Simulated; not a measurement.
# 2H-WS2 monolayer in a perpendicular field

Wanted: the out-of-plane response of the 2H-WS2 monolayer. A positive field points along +c.

Main program and level: unnamed code; plane-wave DFT, PBE-D3(BJ), built-in PAW.

**Measured values to reproduce.**

“Imaging microscopic electronic contrasts at the interface of single-layer WS2 with oxide and boron nitride substrates” (2019, arxiv:1903.10400) quotes from earlier work for WS2, single layer (single layer on SiO2, quoted from earlier measurement): band gap (quasiparticle band gap) 2.4 eV [literature measured value used as input for band alignment; WS2 supported on SiO2, so …].

## 1. Set-up

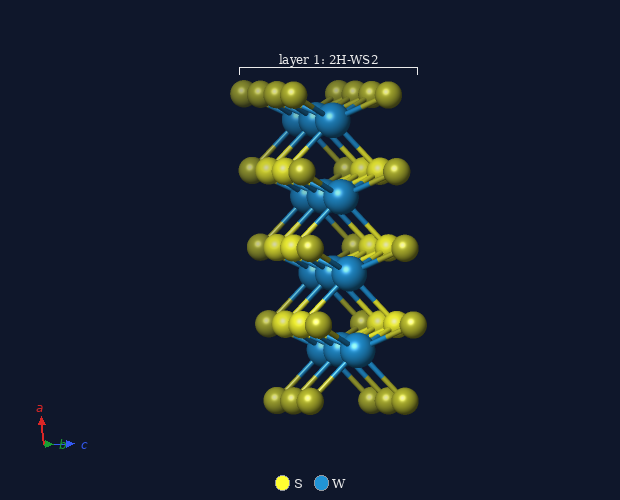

The starting structure, seen from the side, with the c axis across the page (sulfur yellow, tungsten blue). 3×2×1 cells are drawn. Some periodic images of atoms are drawn too.

The cell holds 3 atoms: 2 S and 1 W. Cell: a = 3.180 Å, b = 3.180 Å, c = 37.976 Å, α = 90.0°, β = 90.0°, γ = 120.0°. Vacuum lies along c.

Coordinates:

```cif
data_structure
_symmetry_space_group_name_H-M 'P 1'
_symmetry_Int_Tables_number 1
_cell_length_a 3.1800
_cell_length_b 3.1800
_cell_length_c 37.9756
_cell_angle_alpha 90.000
_cell_angle_beta 90.000
_cell_angle_gamma 120.000
_cell_volume 332.58
loop_
_atom_site_label
_atom_site_type_symbol
_atom_site_fract_x
_atom_site_fract_y
_atom_site_fract_z
_atom_site_occupancy
S1 S 0.33333 0.66667 0.45424 1
W2 W 0.00000 0.00000 0.50000 1
S3 S 0.33333 0.66667 0.54576 1
```

## 2. Relaxing the slab

The starting cell is a guess, so the in-plane lattice and the atoms are relaxed first, with the slab cut off from its images along the normal.

The input, input.yaml:

```yaml
crystal:
  lattice:
    - [3.18, 0.0, 0.0]
    - [-1.59, 2.753960784, 0.0]
    - [0.0, 0.0, 37.9756202327]
  atoms:
    - { symbol: S, position: [0.3333333333, 0.6666666667, 0.4542387957] }
    - { symbol: W, position: [0.0, 0.0, 0.5] }
    - { symbol: S, position: [0.3333333333, 0.6666666667, 0.5457612043] }
  periodic: [true, true, false]
kpoints:
  mp_grid: { grid: [12, 12, 1] }
hamiltonian:
  xc: pbe
  dispersion: d3bj
scf:
  occupations: { method: fermi_dirac, width: 0.05 }
  convergence: { dr2_threshold: 1.0e-09 }
relax:
  f_tol: 0.004
  max_steps: 90
  cell: {}
output:
  write_potential: true
  write_density: true
  volumetric_format: npy
```

Started as:

```console
dft run input.yaml --threads 2 --pin off --max-ram 3072MiB --backend cpu --events-out ev --progress --plain --runs-dir out
```

Numbers of over 12 decimals in the logs are rounded to 6 here.

What it wrote:

```text
Warning: relax.cell: scf.convergence.dr2_threshold = 1e-9 eV is looser than the 1.65205205769e-10 eV advised for a relaxation that steers and ends on the stress (1e-10 eV for each atom of the cell: 3, times the square of relax.cell.stress_2d_tol = 0.05 N/m over 13.5 Å (the atoms' height at the walk's start and 5 Å past either face), 3.710e-2 GPa, over a crystal's default 0.05). What an SCF threshold leaves in a stress goes as its square root, and in the free energy as the threshold itself, and one threshold admits the most on a small cell: [figures from the program's tests cut] Set scf.convergence.dr2_threshold to 1.65205205769e-10 eV or tighter. [rest of the remark cut]
Engine: dft, aarch64-unknown-linux-gnu
Pseudopotentials: kind: paw
Pseudopotential: S, paw, valence charge 6, recommended cutoff 420 eV (normal), S.paw
Pseudopotential: W, paw, valence charge 14, recommended cutoff 420 eV (normal), W.paw
Functional definition: PBE
  parameter kappa = 0.804
  parameter beta = 0.066725
  exchange = pbe_x(kappa = kappa, mu = beta*pi^2/3)
  correlation = pbe_c(beta = beta)
Crystal: 3 atoms, lattice volume = 332.575 Å³
Basis set: ecut = 420 eV, 6523 PW (Γ), exchange–correlation on 48×48×512 points (8 copies of the dense FFT grid, shifted against one another)
Bands: 17, of which v1, the nominal top of the filled ones, is band 13 counted from 1 (12 counted from 0)
Symmetry: 12 space group operations
Space group: P-6m2 (ITA 187), of the structure as read, at distance tolerance 6.9e-5 Å
k-points: 19 of 144 (time reversal used)
Non-local potential: S, projectors of the file, l = 0: 2, l = 1: 2, l = 2: 2
Non-local potential: W, projectors of the file, l = 0: 3, l = 1: 2, l = 2: 2, l = 3: 1
PAW form: soft (Blöchl's): semilocal exchange-correlation on the pseudo side does not see the compensation charge
PAW one-centre angular grid: S, 110 points (default); XC on 64 Gauss nodes
PAW one-centre angular grid: W, 590 points (default); XC on 64 Gauss nodes
Initial density: superposition of atomic densities (neutral atoms: chi_scale 0, normalization atom), corrected by the library's trained network
Initial wavefunctions: pseudopotential atomic-orbital guess
Functional: x = pbe(κ = 0.804, μ = 0.219515), c = pbe(β = 0.066725)
SCF iter   1: F=—  HF=-12191.857137 eV  |F-HF|=—  |Δ(HF+E_count)|=         —  Δρ=2.09e-3  dr2=5.16e-3  ethr=1.77e-3  ⟨swp⟩=14.2  Hψ=3077  notcnv=0
preconditioner: auto → Resta (q_TF=auto, 1.784 Å⁻¹)  ε∞=2.2  [insulator: Δε(μ)=1.417 eV  Ē_g=7.998 eV  σ=0.050 eV  W_gap=1.00  n_scr=20 (ndim 8)  ℏωp=8.6 eV  f_vac=0.802  D(μ)=0.00/eV (n_scr^D=0)  ε∞_Penn≈2.2  vacuum switching on, ρ_ref=4.6e-3 e/Å³]
SCF iter   2: F=—  HF=-12191.863565 eV  |F-HF|=—  |Δ(HF+E_count)|=   6.43e-3  Δρ=1.13e-3  dr2=1.61e-3  ethr=1.99e-5  ⟨swp⟩=3.4  Hψ=1000  notcnv=0
SCF iter   3: F=—  HF=-12191.867111 eV  |F-HF|=—  |Δ(HF+E_count)|=   3.55e-3  Δρ=7.27e-4  dr2=6.70e-3  ethr=6.19e-6  ⟨swp⟩=3.8  Hψ=748  notcnv=0  recentre
SCF iter   4: F=—  HF=-12191.866297 eV  |F-HF|=—  |Δ(HF+E_count)|=   8.14e-4  Δρ=6.47e-5  dr2=7.61e-6  ethr=6.19e-6  ⟨swp⟩=2.1  Hψ=465  notcnv=0
SCF iter   5: F=—  HF=-12191.866284 eV  |F-HF|=—  |Δ(HF+E_count)|=   1.29e-5  Δρ=2.06e-5  dr2=1.02e-6  ethr=2.93e-8  ⟨swp⟩=4.4  Hψ=881  notcnv=0
SCF iter   6: F=—  HF=-12191.866285 eV  |F-HF|=—  |Δ(HF+E_count)|=   5.31e-7  Δρ=3.76e-6  dr2=9.52e-8  ethr=3.93e-9  ⟨swp⟩=3.3  Hψ=686  notcnv=0
SCF iter   7: F=—  HF=-12191.866285 eV  |F-HF|=—  |Δ(HF+E_count)|=   1.19e-7  Δρ=1.13e-6  dr2=5.86e-9  ethr=3.66e-10  ⟨swp⟩=3.2  Hψ=637  notcnv=0
SCF iter   8: F=-12191.866285 eV  HF=-12191.866285 eV  |F-HF|=3.61e-9  |Δ(HF+E_count)|=  3.11e-10  Δρ=3.64e-7  dr2=6.91e-10  ethr=3.85e-12  ⟨swp⟩=13.9  Hψ=2953  notcnv=0
SCF 1 converged in 8 iterations: F = -12191.866285 eV  dr2 = 6.91e-10
  greatest PAW one-centre occupation: 1.000 electrons in one spin orbital (limit 2), on the W atom at site 1 (counted from 0), in its partial waves of l = 0
relax step   1: F+E_penalty+E_count = -12191.86628501 eV  Δ(F+E_penalty+E_count) = +0.000e0 eV  max|allowed force component| = 2.673e0 eV/Å  Δτ_max = 0.0000 Å  P = -6.287 N/m  Ω = 332.575 Å³  fix = [c, alpha, beta]  reactions: c -0.000 N/m  (8 SCF iters, accepted)
Crystal: 3 atoms, lattice volume = 330.746 Å³
Basis set: ecut = 420 eV, 6451 PW (Γ), exchange–correlation on 48×48×512 points (8 copies of the dense FFT grid, shifted against one another)
Initial density: handed on by an earlier stage of this run
Initial wavefunctions: those handed on with the density
iter 1 solved again at ethr=9.47e-4 eV; its pass at ethr=3.10e-3 eV (dr2=2.46e-1 eV) is discarded
SCF iter   1: F=—  HF=-12192.392179 eV  |F-HF|=—  |Δ(HF+E_count)|=         —  Δρ=6.86e-3  dr2=2.56e-1  ethr=9.47e-4  ⟨swp⟩=1.8  Hψ=3445  notcnv=0
preconditioner: auto → Resta (q_TF=auto, 1.786 Å⁻¹)  ε∞=2.0  [insulator: Δε(μ)=1.633 eV  Ē_g=8.783 eV  σ=0.050 eV  W_gap=1.00  n_scr=20 (ndim 8)  ℏωp=8.7 eV  f_vac=0.815  D(μ)=0.00/eV (n_scr^D=0)  ε∞_Penn≈2.0  vacuum switching on, ρ_ref=5.6e-3 e/Å³]
SCF iter   2: F=—  HF=-12192.368758 eV  |F-HF|=—  |Δ(HF+E_count)|=   2.34e-2  Δρ=4.27e-3  dr2=1.63e-1  ethr=9.47e-4  ⟨swp⟩=3.7  Hψ=704  notcnv=0
SCF iter   3: F=—  HF=-12192.342614 eV  |F-HF|=—  |Δ(HF+E_count)|=   2.61e-2  Δρ=2.10e-3  dr2=1.27e-2  ethr=6.28e-4  ⟨swp⟩=3.2  Hψ=693  notcnv=0
SCF iter   4: F=—  HF=-12192.340150 eV  |F-HF|=—  |Δ(HF+E_count)|=   2.46e-3  Δρ=4.25e-4  dr2=5.11e-4  ethr=4.88e-5  ⟨swp⟩=3.2  Hψ=654  notcnv=0
SCF iter   5: F=—  HF=-12192.340124 eV  |F-HF|=—  |Δ(HF+E_count)|=   2.62e-5  Δρ=1.16e-4  dr2=4.93e-5  ethr=1.97e-6  ⟨swp⟩=3.6  Hψ=734  notcnv=0
SCF iter   6: F=—  HF=-12192.340071 eV  |F-HF|=—  |Δ(HF+E_count)|=   5.31e-5  Δρ=2.68e-5  dr2=2.80e-6  ethr=1.89e-7  ⟨swp⟩=3.6  Hψ=706  notcnv=0
SCF iter   7: F=—  HF=-12192.340071 eV  |F-HF|=—  |Δ(HF+E_count)|=   1.48e-7  Δρ=6.81e-6  dr2=1.29e-7  ethr=1.08e-8  ⟨swp⟩=3.4  Hψ=699  notcnv=0
SCF iter   8: F=—  HF=-12192.340071 eV  |F-HF|=—  |Δ(HF+E_count)|=   1.09e-8  Δρ=1.04e-6  dr2=3.03e-9  ethr=4.97e-10  ⟨swp⟩=3.7  Hψ=772  notcnv=0
SCF iter   9: F=-12192.340071 eV  HF=-12192.340071 eV  |F-HF|=2.84e-10  |Δ(HF+E_count)|=  8.04e-10  Δρ=2.81e-7  dr2=2.92e-10  ethr=3.85e-12  ⟨swp⟩=13.9  Hψ=2924  notcnv=0
SCF 2 converged in 9 iterations: F = -12192.340071 eV  dr2 = 2.92e-10
relax step   2: F+E_penalty+E_count = -12192.34007130 eV  Δ(F+E_penalty+E_count) = -4.738e-1 eV  max|allowed force component| = 5.970e-1 eV/Å  Δτ_max = 0.1949 Å  P = +0.572 N/m  Ω = 330.746 Å³  energy of the carried Pulay correction = +4.442e-5 eV  fix = [c, alpha, beta]  reactions: c +0.000 N/m  (9 SCF iters, accepted)
Crystal: 3 atoms, lattice volume = 328.343 Å³
Basis set: ecut = 420 eV, 6343 PW (Γ), exchange–correlation on 48×48×512 points (8 copies of the dense FFT grid, shifted against one another)
iter 1 solved again at ethr=2.69e-5 eV; its pass at ethr=3.10e-3 eV (dr2=6.99e-3 eV) is discarded
SCF iter   1: F=—  HF=-12192.359173 eV  |F-HF|=—  |Δ(HF+E_count)|=         —  Δρ=1.35e-3  dr2=6.42e-3  ethr=2.69e-5  ⟨swp⟩=3.3  Hψ=3310  notcnv=0
preconditioner: auto → Resta (q_TF=auto, 1.788 Å⁻¹)  ε∞=2.0  [insulator: Δε(μ)=1.955 eV  Ē_g=8.758 eV  σ=0.050 eV  W_gap=1.00  n_scr=20 (ndim 8)  ℏωp=8.7 eV  f_vac=0.810  D(μ)=0.00/eV (n_scr^D=0)  ε∞_Penn≈2.0  vacuum switching on, ρ_ref=5.6e-3 e/Å³]
SCF iter   2: F=—  HF=-12192.358280 eV  |F-HF|=—  |Δ(HF+E_count)|=   8.93e-4  Δρ=6.86e-4  dr2=3.57e-3  ethr=2.47e-5  ⟨swp⟩=2.4  Hψ=538  notcnv=0
SCF iter   3: F=—  HF=-12192.357804 eV  |F-HF|=—  |Δ(HF+E_count)|=   4.76e-4  Δρ=4.60e-4  dr2=8.94e-4  ethr=1.37e-5  ⟨swp⟩=2.9  Hψ=563  notcnv=0
SCF iter   4: F=—  HF=-12192.357687 eV  |F-HF|=—  |Δ(HF+E_count)|=   1.16e-4  Δρ=2.20e-4  dr2=2.00e-4  ethr=3.44e-6  ⟨swp⟩=2.3  Hψ=451  notcnv=0
SCF iter   5: F=—  HF=-12192.357663 eV  |F-HF|=—  |Δ(HF+E_count)|=   2.41e-5  Δρ=4.15e-5  dr2=4.03e-6  ethr=7.71e-7  ⟨swp⟩=3.3  Hψ=566  notcnv=0
SCF iter   6: F=—  HF=-12192.357644 eV  |F-HF|=—  |Δ(HF+E_count)|=   1.95e-5  Δρ=1.31e-5  dr2=1.08e-6  ethr=1.55e-8  ⟨swp⟩=3.5  Hψ=738  notcnv=0
SCF iter   7: F=—  HF=-12192.357643 eV  |F-HF|=—  |Δ(HF+E_count)|=   1.29e-7  Δρ=1.74e-6  dr2=1.64e-8  ethr=4.16e-9  ⟨swp⟩=2.9  Hψ=561  notcnv=0
SCF iter   8: F=-12192.357643 eV  HF=-12192.357643 eV  |F-HF|=7.42e-10  |Δ(HF+E_count)|=   1.78e-9  Δρ=4.08e-7  dr2=3.93e-10  ethr=3.85e-12  ⟨swp⟩=12.3  Hψ=3385  notcnv=0
SCF 3 converged in 8 iterations: F = -12192.357643 eV  dr2 = 3.93e-10
relax step   3: F+E_penalty+E_count = -12192.35764346 eV  Δ(F+E_penalty+E_count) = -1.757e-2 eV  max|allowed force component| = 1.366e-1 eV/Å  Δτ_max = 0.0400 Å  P = -0.304 N/m  Ω = 328.343 Å³  energy of the carried Pulay correction = +1.032e-4 eV  fix = [c, alpha, beta]  reactions: c -0.000 N/m  (8 SCF iters, accepted)
[...]
relax step   4: F+E_penalty+E_count = -12192.35859430 eV  Δ(F+E_penalty+E_count) = -9.508e-4 eV  max|allowed force component| = 4.601e-3 eV/Å  Δτ_max = 0.0065 Å  P = -0.005 N/m  Ω = 328.256 Å³  energy of the carried Pulay correction = +1.053e-4 eV  fix = [c, alpha, beta]  reactions: c -0.000 N/m  (7 SCF iters, accepted)
[...]
relax step   5: F+E_penalty+E_count = -12192.35859497 eV  Δ(F+E_penalty+E_count) = -6.750e-7 eV  max|allowed force component| = 4.107e-5 eV/Å  Δτ_max = 0.0003 Å  P = -0.000 N/m  Ω = 328.275 Å³  energy of the carried Pulay correction = +1.048e-4 eV  fix = [c, alpha, beta]  reactions: c -0.000 N/m  (5 SCF iters, accepted)
Initial wavefunctions: pseudopotential atomic-orbital guess (no wavefunctions were taken with the density)
iter 1 solved again at ethr=1.55e-7 eV; its pass at ethr=3.10e-3 eV (dr2=4.04e-5 eV) is discarded
SCF iter   1: F=—  HF=-12192.358520 eV  |F-HF|=—  |Δ(HF+E_count)|=         —  Δρ=8.53e-6  dr2=3.45e-8  ethr=1.55e-7  ⟨swp⟩=6.8  Hψ=5146  notcnv=0
SCF iter   2: F=—  HF=-12192.358480 eV  |F-HF|=—  |Δ(HF+E_count)|=   4.02e-5  Δρ=4.31e-6  dr2=9.73e-9  ethr=1.33e-10  ⟨swp⟩=5.2  Hψ=1066  notcnv=0
SCF iter   3: F=—  HF=-12192.358480 eV  |F-HF|=—  |Δ(HF+E_count)|=   7.93e-9  Δρ=1.42e-6  dr2=2.07e-8  ethr=3.74e-11  ⟨swp⟩=3.1  Hψ=659  notcnv=0
SCF iter   4: F=-12192.358480 eV  HF=-12192.358480 eV  |F-HF|=6.28e-10  |Δ(HF+E_count)|=   3.14e-9  Δρ=2.85e-7  dr2=7.45e-11  ethr=3.85e-12  ⟨swp⟩=15.4  Hψ=3560  notcnv=0
SCF 6 converged in 4 iterations: F = -12192.358480 eV  dr2 = 7.45e-11
relax step   6: F+E_penalty+E_count = -12192.35848004 eV  Δ(F+E_penalty+E_count) = +1.149e-4 eV  max|allowed force component| = 9.019e-5 eV/Å  Δτ_max = 0.0000 Å  P = +0.002 N/m  Ω = 328.275 Å³  fix = [c, alpha, beta]  reactions: c +0.000 N/m  stress off target by 1.95e-3 N/m on what of the cell is left free  SCF on the basis re-selected at this cell (its energy is not comparable with the rows above)  (4 SCF iters)
basis re-selected at this cell: Δ(F+E_penalty+E_count) = +1.149e-4 eV, ΔP = +0.002 N/m vs the last step (what re-selecting the basis moved, of the pressure what is left beyond the Pulay correction that the steps carried, after the strain that the cell walked since its last selection, with what the two solves' SCF thresholds leave and, on support functions, any second-order correction that the steps lacked; it is no m [...]
WARN: The output density's exchange-correlation potential varies sharply where the density is thin. Do not read a vacuum level from v_tot or v_xc, or from such a field of the output density. On a cell that repeats whose density bears no net charge and no dipole along the vacuum's axis use v_es (v_loc + v_h of the components); under efield.dipole_correction with no amplitude use v_es + v_field, which holds any externa [...]
SCF converged after 4 iterations
Free energy (F): -12192.358480 eV
Harris-Foulkes:  -12192.358480 eV  (|F-HF|=6.28e-10)
Internal energy: -12192.358480 eV  (E = F + TS)
E sigma→0 (E₀):  -12192.358480 eV
Fermi energy:    -4.737074 eV
--- Per-component energies (eV) ---
  E_band       = -622.085603
  E_kinetic    = 666.304670
  E_local      = -58578.154584  (includes V_loc(G=0)·N_el)
  E_nonlocal   = 57.290712
  E_hartree    = 28891.263396
  E_xc         = -462.122199
  E_vxc        = -414.961085  (∫ρ·V_xc dr)
  E_paw        = -9763.128051  (= ΣΔE_a)
  E_vpaw       = -135.091827  (= ΣTr[D̂ρ^β])
  E_aug_tail   = -0.000062  (compensation charges beyond the density's cutoff)
  E_ewald      = 26997.117277
  E_disp       = -0.929638  (pairwise vdW)
  E_smearing   = -0.000000  (= −TS)
  E_closure    = 0.000000  (closes the sum)
  Σ components = -12192.358480   (vs F -12192.358480, Δ=0.00e0)
--- Forces (eV/Å), atoms counted from 1 ---
  atom   1  S     -0.00000000    -0.00000000    -0.00009019
  atom   2  W      0.00000000     0.00000000    -0.00000000
  atom   3  S     -0.00000000    -0.00000000     0.00009019
  max |Σ_I F_I| component: 9.25e-18 eV/Å
--- 2D stress c σ (N/m, compression-positive) ---
        0.001945      -0.000000       0.000000
        0.000000       0.001945       0.000000
        0.000000       0.000000       0.000000
  P = ½ c Tr σ = 0.0019 N/m
--- Band table (eV; the first three rows and the last of 19) ---
  k-point 0: bands = [... 9 lower, -7.8800, -7.2533, -7.2533, -5.8191, -2.7468, -2.7468, -2.6149, -2.6149]
  k-point 1: bands = [... 9 lower, -8.2501, -7.4381, -7.0917, -5.8682, -2.9120, -2.8493, -2.7190, -2.5305]
  k-point 2: bands = [... 9 lower, -8.0680, -7.8681, -7.1090, -6.1103, -3.3440, -2.9422, -2.8380, -2.0373]
  k-point 18: bands = [... 9 lower, -9.5819, -8.9744, -8.1156, -5.6865, -3.7663, -2.3938, -1.6156, -0.0475]
--- Relaxed structure (5 steps of the walk, 5 accepted, 1 SCFs on fresh bases) ---
  F+E_penalty+E_count = -12192.35848004 eV   max|allowed force component| = 9.019e-5 eV/Å   (the final SCF, on the basis selected at the relaxed cell)
  cell:  # Å, volume = 328.2751 Å³
    - [3.159375, 7.632722765625614e-19, 0]
    - [-1.579688, 2.736099, 0]
    - [0, 0, 37.9756202327]
  atoms:
    - { symbol: S, position: [0.333333, 0.666667, 0.458498] }
    - { symbol: W, position: [0, -2.878355989888598e-17, 0.5] }
    - { symbol: S, position: [0.333333, 0.666667, 0.541502] }
```

Elapsed: 36 s, on 2 threads of Arm Neoverse V2, shared host; peak memory 0.52 GiB.

The steps of the relaxation:

| step | energy less that of the first step (eV) | largest force component (eV/Å) | volume (Å³) |
| --- | --- | --- | --- |
| 1 | 0.0000 | 2.6732 | 332.58 |
| 2 | -0.4738 | 0.5970 | 330.75 |
| 3 | -0.4914 | 0.1366 | 328.34 |
| 4 | -0.4923 | 0.0046 | 328.26 |
| 5 | -0.4923 | 0.0000 | 328.28 |
| 6* | -0.4922 | 0.0001 | 328.28 |

Relaxation steps marked * repeat the geometry before them on a plane-wave basis chosen anew for their cell, so energy and pressure can jump there.

The run keeps the 12 symmetry operations that it works with, so distortions that break them were not tested.

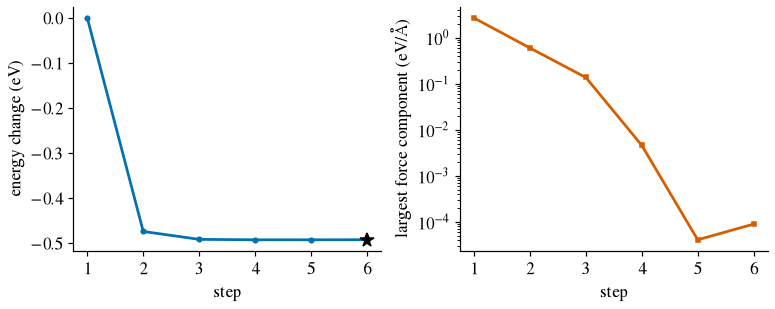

Energy and largest force along the relaxation. Stars mark steps on a basis chosen anew.

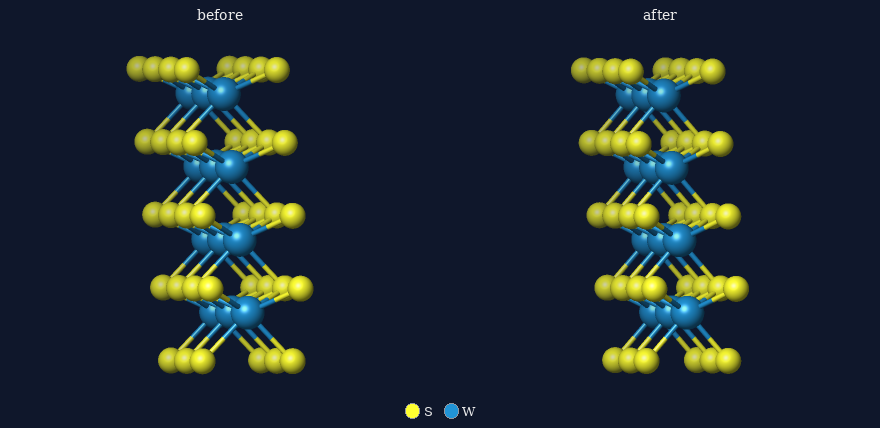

The structure before and after the relaxation, drawn at the same scale.

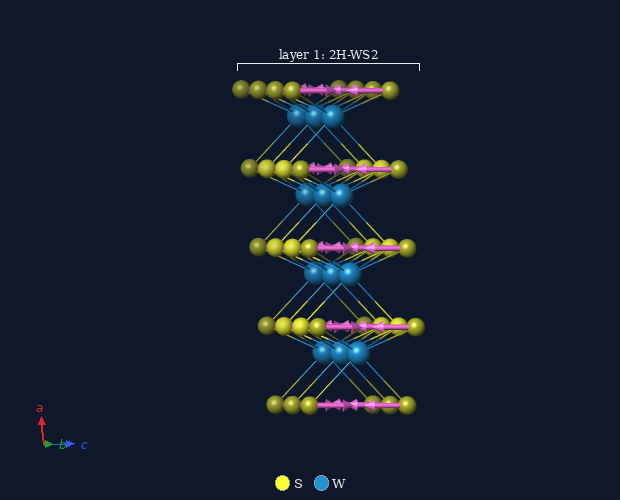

Displacements in the relaxation, exaggerated, measured against the changing cell; the longest in the cell stands for 0.16 Å. 3×2×1 cells are drawn. Some periodic images of atoms are drawn too.

| cell as run | before | after | change |
| --- | --- | --- | --- |
| a (Å) | 3.180 | 3.159 | -0.6 % |
| b (Å) | 3.180 | 3.159 | -0.6 % |

The atoms that moved most (Å, along periodic axes as changes of fractional coordinates times the final cell, across vacuum about the mean position):

| atom | dx | dy | dz | length |
| --- | --- | --- | --- | --- |
| S1 | 0.000 | 0.000 | 0.162 | 0.162 |
| S3 | 0.000 | 0.000 | -0.162 | 0.162 |

Final coordinates:

```xyz
3
Lattice="3.1594 0.0000 0.0000 -1.5797 2.7361 0.0000 0.0000 0.0000 37.9756" Properties=species:S:1:pos:R:3
S     0.0000    1.8241   17.4117
W     0.0000    0.0000   18.9878
S     0.0000    1.8241   20.5639
```

This step gave:

| Property | Result |
| --- | --- |
| gap on the k-mesh | 1.920 eV |

The lattice constant a goes from 3.180 to 3.159 Å.

(Continued in part 2 of 2.)

[Logs are printed without paths, hosts, clocks, repeated set-up lines and the standing remarks that a program may print on its own settings, such as how far it seeks lower states.]

[Hosts, paths, dates, database ids (printed as entryN), source tags and the programs' standing remarks are cut or masked in the printed files.]

[Maps of the electrostatic potential energy from the program leave out the sawtooth potential of an applied field or a dipole correction, so their vacuum need not be flat; planar profiles and work functions include it.]
